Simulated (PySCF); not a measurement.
**Run report: C₃H₆O, energy and gradient calculation**

C₃H₆O, SMILES CCC=O, computed with PBE0/def2-SVP, RKS (PySCF 2.14.0).

The geometry comes from this level: PBE0-D4/def2-TZVP. Figures and captions count atoms from 1; the log counts them from 0 in places.

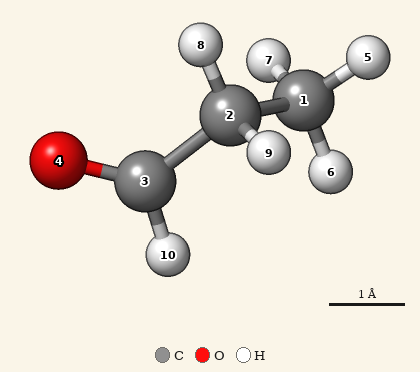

Fig. 1: The structure (ball-and-stick view, seen at a tilt; atoms are numbered from 1 in the order of the input). Bond lengths as drawn: C–C 1.50 to 1.52 Å, C–H 1.09 to 1.11 Å and C–O 1.20 Å.

The input (calc.py):
```python
# CCC=O
import pyscf.grad
from pyscf import gto, dft

mol = gto.Mole()
mol.atom = '''
C     -1.337359     1.041825     1.388042
C      0.018878    -1.155227     0.112080
C      1.709503    -0.261085    -1.977202
O      1.657025    -1.014518    -4.114803
H     -2.440033     0.384106     3.000866
H      0.004875     2.452014     2.078812
H     -2.625397     1.981321     0.077706
H     -1.300075    -2.544856    -0.651842
H      1.228549    -2.115189     1.497268
H      3.084071     1.231572    -1.410907
'''
mol.verbose = 4
mol.charge = 0
mol.unit = 'bohr'
mol.spin = 0
mol.max_memory = 1860
mol.basis = 'def2-svp'
mol.build()

mf = dft.RKS(mol)
mf.xc = 'pbe0'
mf.conv_tol = 1e-10
mf.grids.level = 5
mf.kernel()
if not mf.converged:
    mf = mf.newton().run(mf.mo_coeff, mf.mo_occ)

etot = mf.e_tot
print('E(%s) = %.9f' % ('PBE0', etot))
grad = mf.Gradients().kernel()
mf.analyze()
```

Run on 1 thread of Arm Neoverse V2, 24 GiB of memory available, shared host.

Run as:
```bash
OMP_NUM_THREADS=1 python calc.py
```

What the program printed:
```
PySCF version 2.14.0

[INPUT] num. atoms = 10
[INPUT] num. electrons = 32
[INPUT] charge = 0
[INPUT] spin (= nelec alpha-beta = 2S) = 0
[INPUT] symmetry False subgroup None
[INPUT] Mole.unit = bohr
[INPUT] Symbol           X                Y                Z      unit          X                Y                Z       unit  Magmom
[INPUT]  1 C     -0.707699905619   0.551310047767   0.734520194200 AA   -1.337359000000   1.041825000000   1.388042000000 Bohr   0.0
[INPUT]  2 C      0.009989807388  -0.611319801839   0.059310181800 AA    0.018878000000  -1.155227000000   0.112080000000 Bohr   0.0
[INPUT]  3 C      0.904630029599  -0.138160232113  -1.046290239785 AA    1.709503000000  -0.261085000000  -1.977202000000 Bohr   0.0
[INPUT]  4 O      0.876859867925  -0.536859805668  -2.177459975025 AA    1.657025000000  -1.014518000000  -4.114803000000 Bohr   0.0
[INPUT]  5 H     -1.291209857493   0.203260141778   1.587989900225 AA   -2.440033000000   0.384106000000   3.000866000000 Bohr   0.0
[INPUT]  6 H      0.002579738903   1.297549929657   1.100059936187 AA    0.004875000000   2.452014000000   2.078812000000 Bohr   0.0
[INPUT]  7 H     -1.389300262018   1.048469920717   0.041120244352 AA   -2.625397000000   1.981321000000   0.077706000000 Bohr   0.0
[INPUT]  8 H     -0.687970062487  -1.346679800273  -0.344939931521 AA   -1.300075000000  -2.544856000000  -0.651842000000 Bohr   0.0
[INPUT]  9 H      0.650120133299  -1.119309815589   0.792320104240 AA    1.228549000000  -2.115189000000   1.497268000000 Bohr   0.0
[INPUT] 10 H      1.632020090059   0.651719836007  -0.746619831128 AA    3.084071000000   1.231572000000  -1.410907000000 Bohr   0.0

nuclear repulsion = 117.065195111302
number of shells = 42
number of NR pGTOs = 138
number of NR cGTOs = 86
basis = def2-svp
ecp = {}

******** <class 'pyscf.dft.rks.RKS'> ********
method = RKS
initial guess = minao
damping factor = 0
level_shift factor = 0
DIIS = <class 'pyscf.scf.diis.CDIIS'>
diis_start_cycle = 1
diis_space = 8
diis_damp = 0
SCF conv_tol = 1e-10
SCF conv_tol_grad = None
SCF max_cycles = 50
direct_scf = True
direct_scf_tol = 1e-13
XC library pyscf.dft.libxc version 7.0.0
    S. Lehtola, C. Steigemann, M. J.T. Oliveira, and M. A.L. Marques.,  SoftwareX 7, 1–5 (2018)
XC functionals = pbe0
radial grids:
    Treutler-Ahlrichs [JCP 102, 346 (1995); DOI:10.1063/1.469408] (M4) radial grids

becke partition: Becke, JCP 88, 2547 (1988); DOI:10.1063/1.454033
pruning grids: <function nwchem_prune>
grids dens level: 5
symmetrized grids: False
atomic radii adjust function: <function treutler_atomic_radii_adjust>
small_rho_cutoff = 0
Set gradient conv threshold to 1e-05
Initial guess from minao.
tot grids = 313152
init E= -193.041198107461
  HOMO = -0.328044975886743  LUMO = -0.102258804548998  gap/eV = 6.14395
cycle= 1 E= -192.654537288669  delta_E= 0.387  |g|= 0.748  |ddm|= 3.05
  HOMO = -0.11422298563448  LUMO = 0.0481797308982475  gap/eV = 4.41920
cycle= 2 E= -192.279622942325  delta_E= 0.375  |g|= 1.56  |ddm|= 2.83
  HOMO = -0.256108465885541  LUMO = -0.0106470105917547  gap/eV = 6.67935
cycle= 3 E= -192.7698319513  delta_E= -0.49  |g|= 0.116  |ddm|= 2.18
  HOMO = -0.266004427521958  LUMO = -0.0204217090660683  gap/eV = 6.68265
cycle= 4 E= -192.772668606476  delta_E= -0.00284  |g|= 0.0557  |ddm|= 0.154
  HOMO = -0.265747007091053  LUMO = -0.0176792583501362  gap/eV = 6.75027
cycle= 5 E= -192.773418257502  delta_E= -0.00075  |g|= 0.00784  |ddm|= 0.0528
  HOMO = -0.265079852368058  LUMO = -0.0162796710600164  gap/eV = 6.77020
cycle= 6 E= -192.773430975158  delta_E= -1.27e-05  |g|= 0.00265  |ddm|= 0.00776
  HOMO = -0.265606874810457  LUMO = -0.0167231774313903  gap/eV = 6.77247
cycle= 7 E= -192.773432488761  delta_E= -1.51e-06  |g|= 0.000649  |ddm|= 0.00442
  HOMO = -0.265645956813112  LUMO = -0.016713088435417  gap/eV = 6.77381
cycle= 8 E= -192.773432573613  delta_E= -8.49e-08  |g|= 9.66e-05  |ddm|= 0.00102
  HOMO = -0.265657073744715  LUMO = -0.0167197625917948  gap/eV = 6.77393
cycle= 9 E= -192.77343257574  delta_E= -2.13e-09  |g|= 2.02e-05  |ddm|= 0.000177
  HOMO = -0.265656254493951  LUMO = -0.0167188022331377  gap/eV = 6.77393
cycle= 10 E= -192.773432575823  delta_E= -8.31e-11  |g|= 8.18e-06  |ddm|= 2.48e-05
  HOMO = -0.26565670578764  LUMO = -0.0167186817803886  gap/eV = 6.77395
```

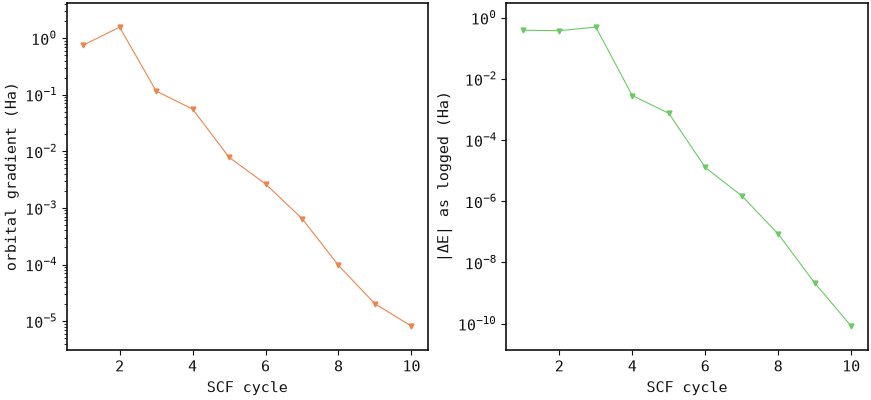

Fig. 2: Convergence of the self-consistent field: orbital gradient and size of the energy change against the SCF cycle. The residual comes down, with one marked jump up, by a factor of about 2, at step 2.

```
Extra cycle  E= -192.773432575822  delta_E= 1.14e-12  |g|= 8.96e-06  |ddm|= 1.56e-05
converged SCF energy = -192.773432575822
E(PBE0) = -192.773432576

******** <class 'pyscf.grad.rks.Gradients'> for <class 'pyscf.dft.rks.RKS'> ********
unit = Eh/Bohr
grid_response = False
--------------- RKS gradients ---------------
         x                y                z
0 C    -0.0022253144     0.0046590783     0.0017775063
1 C    -0.0002027054    -0.0064515921    -0.0009814916
2 C     0.0022576446     0.0034384234     0.0019717588
3 O    -0.0000100804     0.0013999495     0.0034742477
4 H     0.0032668315     0.0014239837    -0.0045681008
5 H    -0.0034320887    -0.0040534648    -0.0020848982
6 H     0.0036868472    -0.0028347999     0.0033760258
7 H     0.0032424422     0.0040245432     0.0026890515
8 H    -0.0028291143     0.0027047906    -0.0033946856
9 H    -0.0037536637    -0.0043113327    -0.0022621160
----------------------------------------------
**** SCF Summaries ****
Total Energy =                        -192.773432575822085
Nuclear Repulsion Energy =             117.065195111302145
One-electron Energy =                 -492.270233585071423
Two-electron Energy =                  182.431605897947179
Two-electron Coulomb Energy =          209.272588950182325
DFT Exchange-Correlation Energy =      -26.840983052235138
HOMO-LUMO gap [eV] =                     6.773948666317339
**** MO energy ****
MO #1   energy= -19.2084606765902  occ= 2
MO #2   energy= -10.3194905297141  occ= 2
MO #3   energy= -10.2450237835455  occ= 2
MO #4   energy= -10.2426629980152  occ= 2
MO #5   energy= -1.06819486552328  occ= 2
MO #6   energy= -0.812101953529395 occ= 2
MO #7   energy= -0.677111710517129 occ= 2
MO #8   energy= -0.588628572797672 occ= 2
MO #9   energy= -0.49977257879649  occ= 2
MO #10  energy= -0.469390718838154 occ= 2
MO #11  energy= -0.458857220810049 occ= 2
MO #12  energy= -0.425083464336226 occ= 2
MO #13  energy= -0.398616106478613 occ= 2
MO #14  energy= -0.382557478970828 occ= 2
MO #15  energy= -0.367176125176714 occ= 2
MO #16  energy= -0.26565670578764  occ= 2
MO #17  energy= -0.0167186817803886 occ= 0
MO #18  energy= 0.0732857975485679 occ= 0
MO #19  energy= 0.10019770065422   occ= 0
MO #20  energy= 0.111707273519999  occ= 0
MO #21  energy= 0.138364805995015  occ= 0
MO #22  energy= 0.146052376892788  occ= 0
MO #23  energy= 0.154468859143666  occ= 0
MO #24  energy= 0.206667075938839  occ= 0
MO #25  energy= 0.267152417495303  occ= 0
MO #26  energy= 0.276630867217013  occ= 0
MO #27  energy= 0.404260318471806  occ= 0
MO #28  energy= 0.430475141165156  occ= 0
MO #29  energy= 0.458061974918615  occ= 0
MO #30  energy= 0.495324404120972  occ= 0
MO #31  energy= 0.538460349588275  occ= 0
MO #32  energy= 0.59728158913175   occ= 0
MO #33  energy= 0.626490998678582  occ= 0
MO #34  energy= 0.632575324827836  occ= 0
MO #35  energy= 0.644949069086346  occ= 0
MO #36  energy= 0.667740342999241  occ= 0
MO #37  energy= 0.680614956932559  occ= 0
MO #38  energy= 0.692709393370263  occ= 0
MO #39  energy= 0.701479081804417  occ= 0
MO #40  energy= 0.711596372501316  occ= 0
MO #41  energy= 0.713982734849152  occ= 0
MO #42  energy= 0.79133884631384   occ= 0
MO #43  energy= 0.884187594192908  occ= 0
MO #44  energy= 0.921308095455666  occ= 0
MO #45  energy= 0.952295775243026  occ= 0
MO #46  energy= 1.07816094984261   occ= 0
MO #47  energy= 1.13155120322922   occ= 0
MO #48  energy= 1.16168672645882   occ= 0
MO #49  energy= 1.28567665687533   occ= 0
MO #50  energy= 1.33161560882169   occ= 0
MO #51  energy= 1.38193534425696   occ= 0
MO #52  energy= 1.42067067501578   occ= 0
MO #53  energy= 1.48204151499849   occ= 0
MO #54  energy= 1.54338912888132   occ= 0
MO #55  energy= 1.67694441249129   occ= 0
MO #56  energy= 1.71371635815923   occ= 0
MO #57  energy= 1.74418341789354   occ= 0
MO #58  energy= 1.78332795435216   occ= 0
MO #59  energy= 1.79240962475705   occ= 0
MO #60  energy= 1.79676157848047   occ= 0
MO #61  energy= 1.80925140790372   occ= 0
MO #62  energy= 1.82568589194406   occ= 0
MO #63  energy= 1.86317198904738   occ= 0
MO #64  energy= 1.86918114067157   occ= 0
MO #65  energy= 1.94030498034584   occ= 0
MO #66  energy= 2.0042808988212    occ= 0
MO #67  energy= 2.03289324136004   occ= 0
MO #68  energy= 2.16408155289969   occ= 0
MO #69  energy= 2.26788239498836   occ= 0
MO #70  energy= 2.31330911862625   occ= 0
MO #71  energy= 2.39499284694302   occ= 0
MO #72  energy= 2.44698358382417   occ= 0
MO #73  energy= 2.50520190802493   occ= 0
MO #74  energy= 2.56222838239204   occ= 0
MO #75  energy= 2.58369986346917   occ= 0
MO #76  energy= 2.65158702830068   occ= 0
MO #77  energy= 2.71082883661128   occ= 0
MO #78  energy= 2.77908020413504   occ= 0
MO #79  energy= 2.84656579589814   occ= 0
MO #80  energy= 2.95179937721526   occ= 0
MO #81  energy= 2.96181377714485   occ= 0
MO #82  energy= 2.98943177190677   occ= 0
MO #83  energy= 3.06049637067034   occ= 0
MO #84  energy= 3.18036428750036   occ= 0
MO #85  energy= 3.43912308982229   occ= 0
MO #86  energy= 3.6198094609983    occ= 0
 ** Mulliken pop on meta-lowdin orthogonal AOs  **
 ** Mulliken pop  **
pop of  0 C 1s            1.99986
pop of  0 C 2s            1.00859
pop of  0 C 3s            0.00357
pop of  0 C 2px           1.10031
pop of  0 C 2py           1.06305
pop of  0 C 2pz           1.10538
pop of  0 C 3px           0.00319
pop of  0 C 3py           0.00328
pop of  0 C 3pz           0.00317
pop of  0 C 3dxy          0.00128
pop of  0 C 3dyz          0.00092
pop of  0 C 3dz^2         0.00043
pop of  0 C 3dxz          0.00125
pop of  0 C 3dx2-y2       0.00019
pop of  1 C 1s            1.99986
pop of  1 C 2s            0.99723
pop of  1 C 3s            0.00353
pop of  1 C 2px           1.06916
pop of  1 C 2py           1.06111
pop of  1 C 2pz           1.06690
pop of  1 C 3px           0.00304
pop of  1 C 3py           0.00294
pop of  1 C 3pz           0.00397
pop of  1 C 3dxy          0.00121
pop of  1 C 3dyz          0.00091
pop of  1 C 3dz^2         0.00032
pop of  1 C 3dxz          0.00135
pop of  1 C 3dx2-y2       0.00048
pop of  2 C 1s            1.99987
pop of  2 C 2s            0.96483
pop of  2 C 3s            0.01051
pop of  2 C 2px           0.91762
pop of  2 C 2py           0.89362
pop of  2 C 2pz           0.88696
pop of  2 C 3px           0.00561
pop of  2 C 3py           0.00580
pop of  2 C 3pz           0.01910
pop of  2 C 3dxy          0.00121
pop of  2 C 3dyz          0.00330
pop of  2 C 3dz^2         0.00335
pop of  2 C 3dxz          0.00407
pop of  2 C 3dx2-y2       0.00052
pop of  3 O 1s            1.99994
pop of  3 O 2s            1.66816
pop of  3 O 3s            0.01016
pop of  3 O 2px           1.61039
pop of  3 O 2py           1.53665
pop of  3 O 2pz           1.52150
pop of  3 O 3px           0.00307
pop of  3 O 3py           0.00267
pop of  3 O 3pz           0.00390
pop of  3 O 3dxy          0.00025
pop of  3 O 3dyz          0.00318
pop of  3 O 3dz^2         0.00521
pop of  3 O 3dxz          0.00181
pop of  3 O 3dx2-y2       0.00026
pop of  4 H 1s            0.88183
pop of  4 H 2s            0.00765
pop of  4 H 2px           0.00037
pop of  4 H 2py           0.00012
pop of  4 H 2pz           0.00069
pop of  5 H 1s            0.89191
pop of  5 H 2s            0.00738
pop of  5 H 2px           0.00039
pop of  5 H 2py           0.00061
pop of  5 H 2pz           0.00022
pop of  6 H 1s            0.88672
pop of  6 H 2s            0.00777
pop of  6 H 2px           0.00049
pop of  6 H 2py           0.00029
pop of  6 H 2pz           0.00039
pop of  7 H 1s            0.87707
pop of  7 H 2s            0.01083
pop of  7 H 2px           0.00044
pop of  7 H 2py           0.00056
pop of  7 H 2pz           0.00020
pop of  8 H 1s            0.87696
pop of  8 H 2s            0.00818
pop of  8 H 2px           0.00036
pop of  8 H 2py           0.00035
pop of  8 H 2pz           0.00059
pop of  9 H 1s            0.93606
pop of  9 H 2s            0.00954
pop of  9 H 2px           0.00088
pop of  9 H 2py           0.00078
pop of  9 H 2pz           0.00037
 ** Mulliken atomic charges  **
charge of    0C =     -0.29445
charge of    1C =     -0.21202
charge of    2C =      0.28363
charge of    3O =     -0.36714
charge of    4H =      0.10933
charge of    5H =      0.09948
charge of    6H =      0.10434
charge of    7H =      0.11090
charge of    8H =      0.11355
charge of    9H =      0.05237
Dipole moment(X, Y, Z, Debye): -0.40545,  0.61027,  2.63891
```

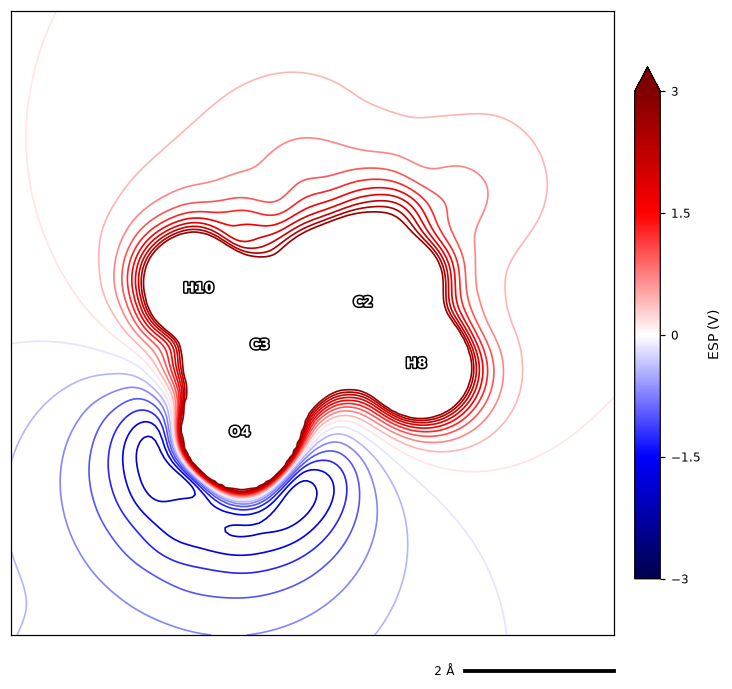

Fig. 3: Electrostatic potential on the plane of atoms C3, C2 and H8. Atoms in the plane: C, O and H.

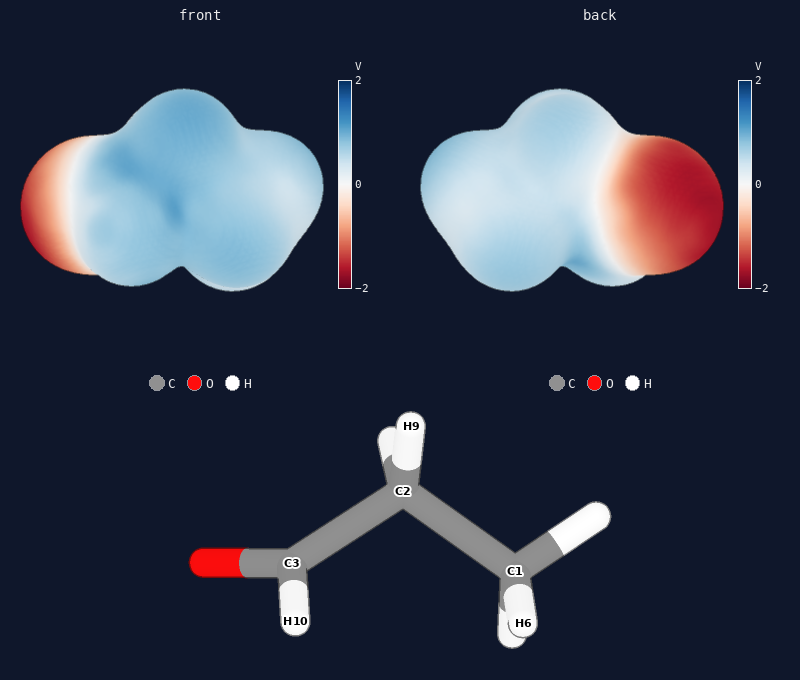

Fig. 4: The molecular electrostatic potential painted on the density surface at 0.002 e/bohr³, seen at a tilt and from behind; red is negative and blue positive. The bare structure is drawn below in the same view. Its dipole moment is 2.74 D.

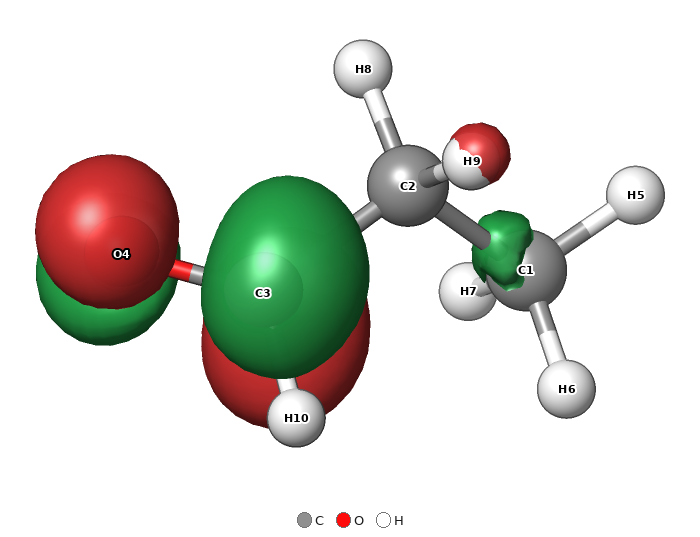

Fig. 5: The LUMO at ±0.2 Å⁻³ᐟ² (green and red are the two phases), seen at a tilt. By Hirshfeld shares it lies mainly on C3 (45 %) and O4 (35 %); π-antibonding (π*) across C3–O4. Its energy is −0.45 eV.

Summary:

| quantity | value |
| --- | --- |
| outcome | converged |
| total energy | −192.773433 hartree |
| basis functions | 86 |
| largest force | 0.336 eV/Å |
| HOMO | −7.23 eV |
| LUMO | −0.45 eV |
| dipole moment | 2.74 D |
| wall time | 25 s |
| peak memory | 0.86 GiB |
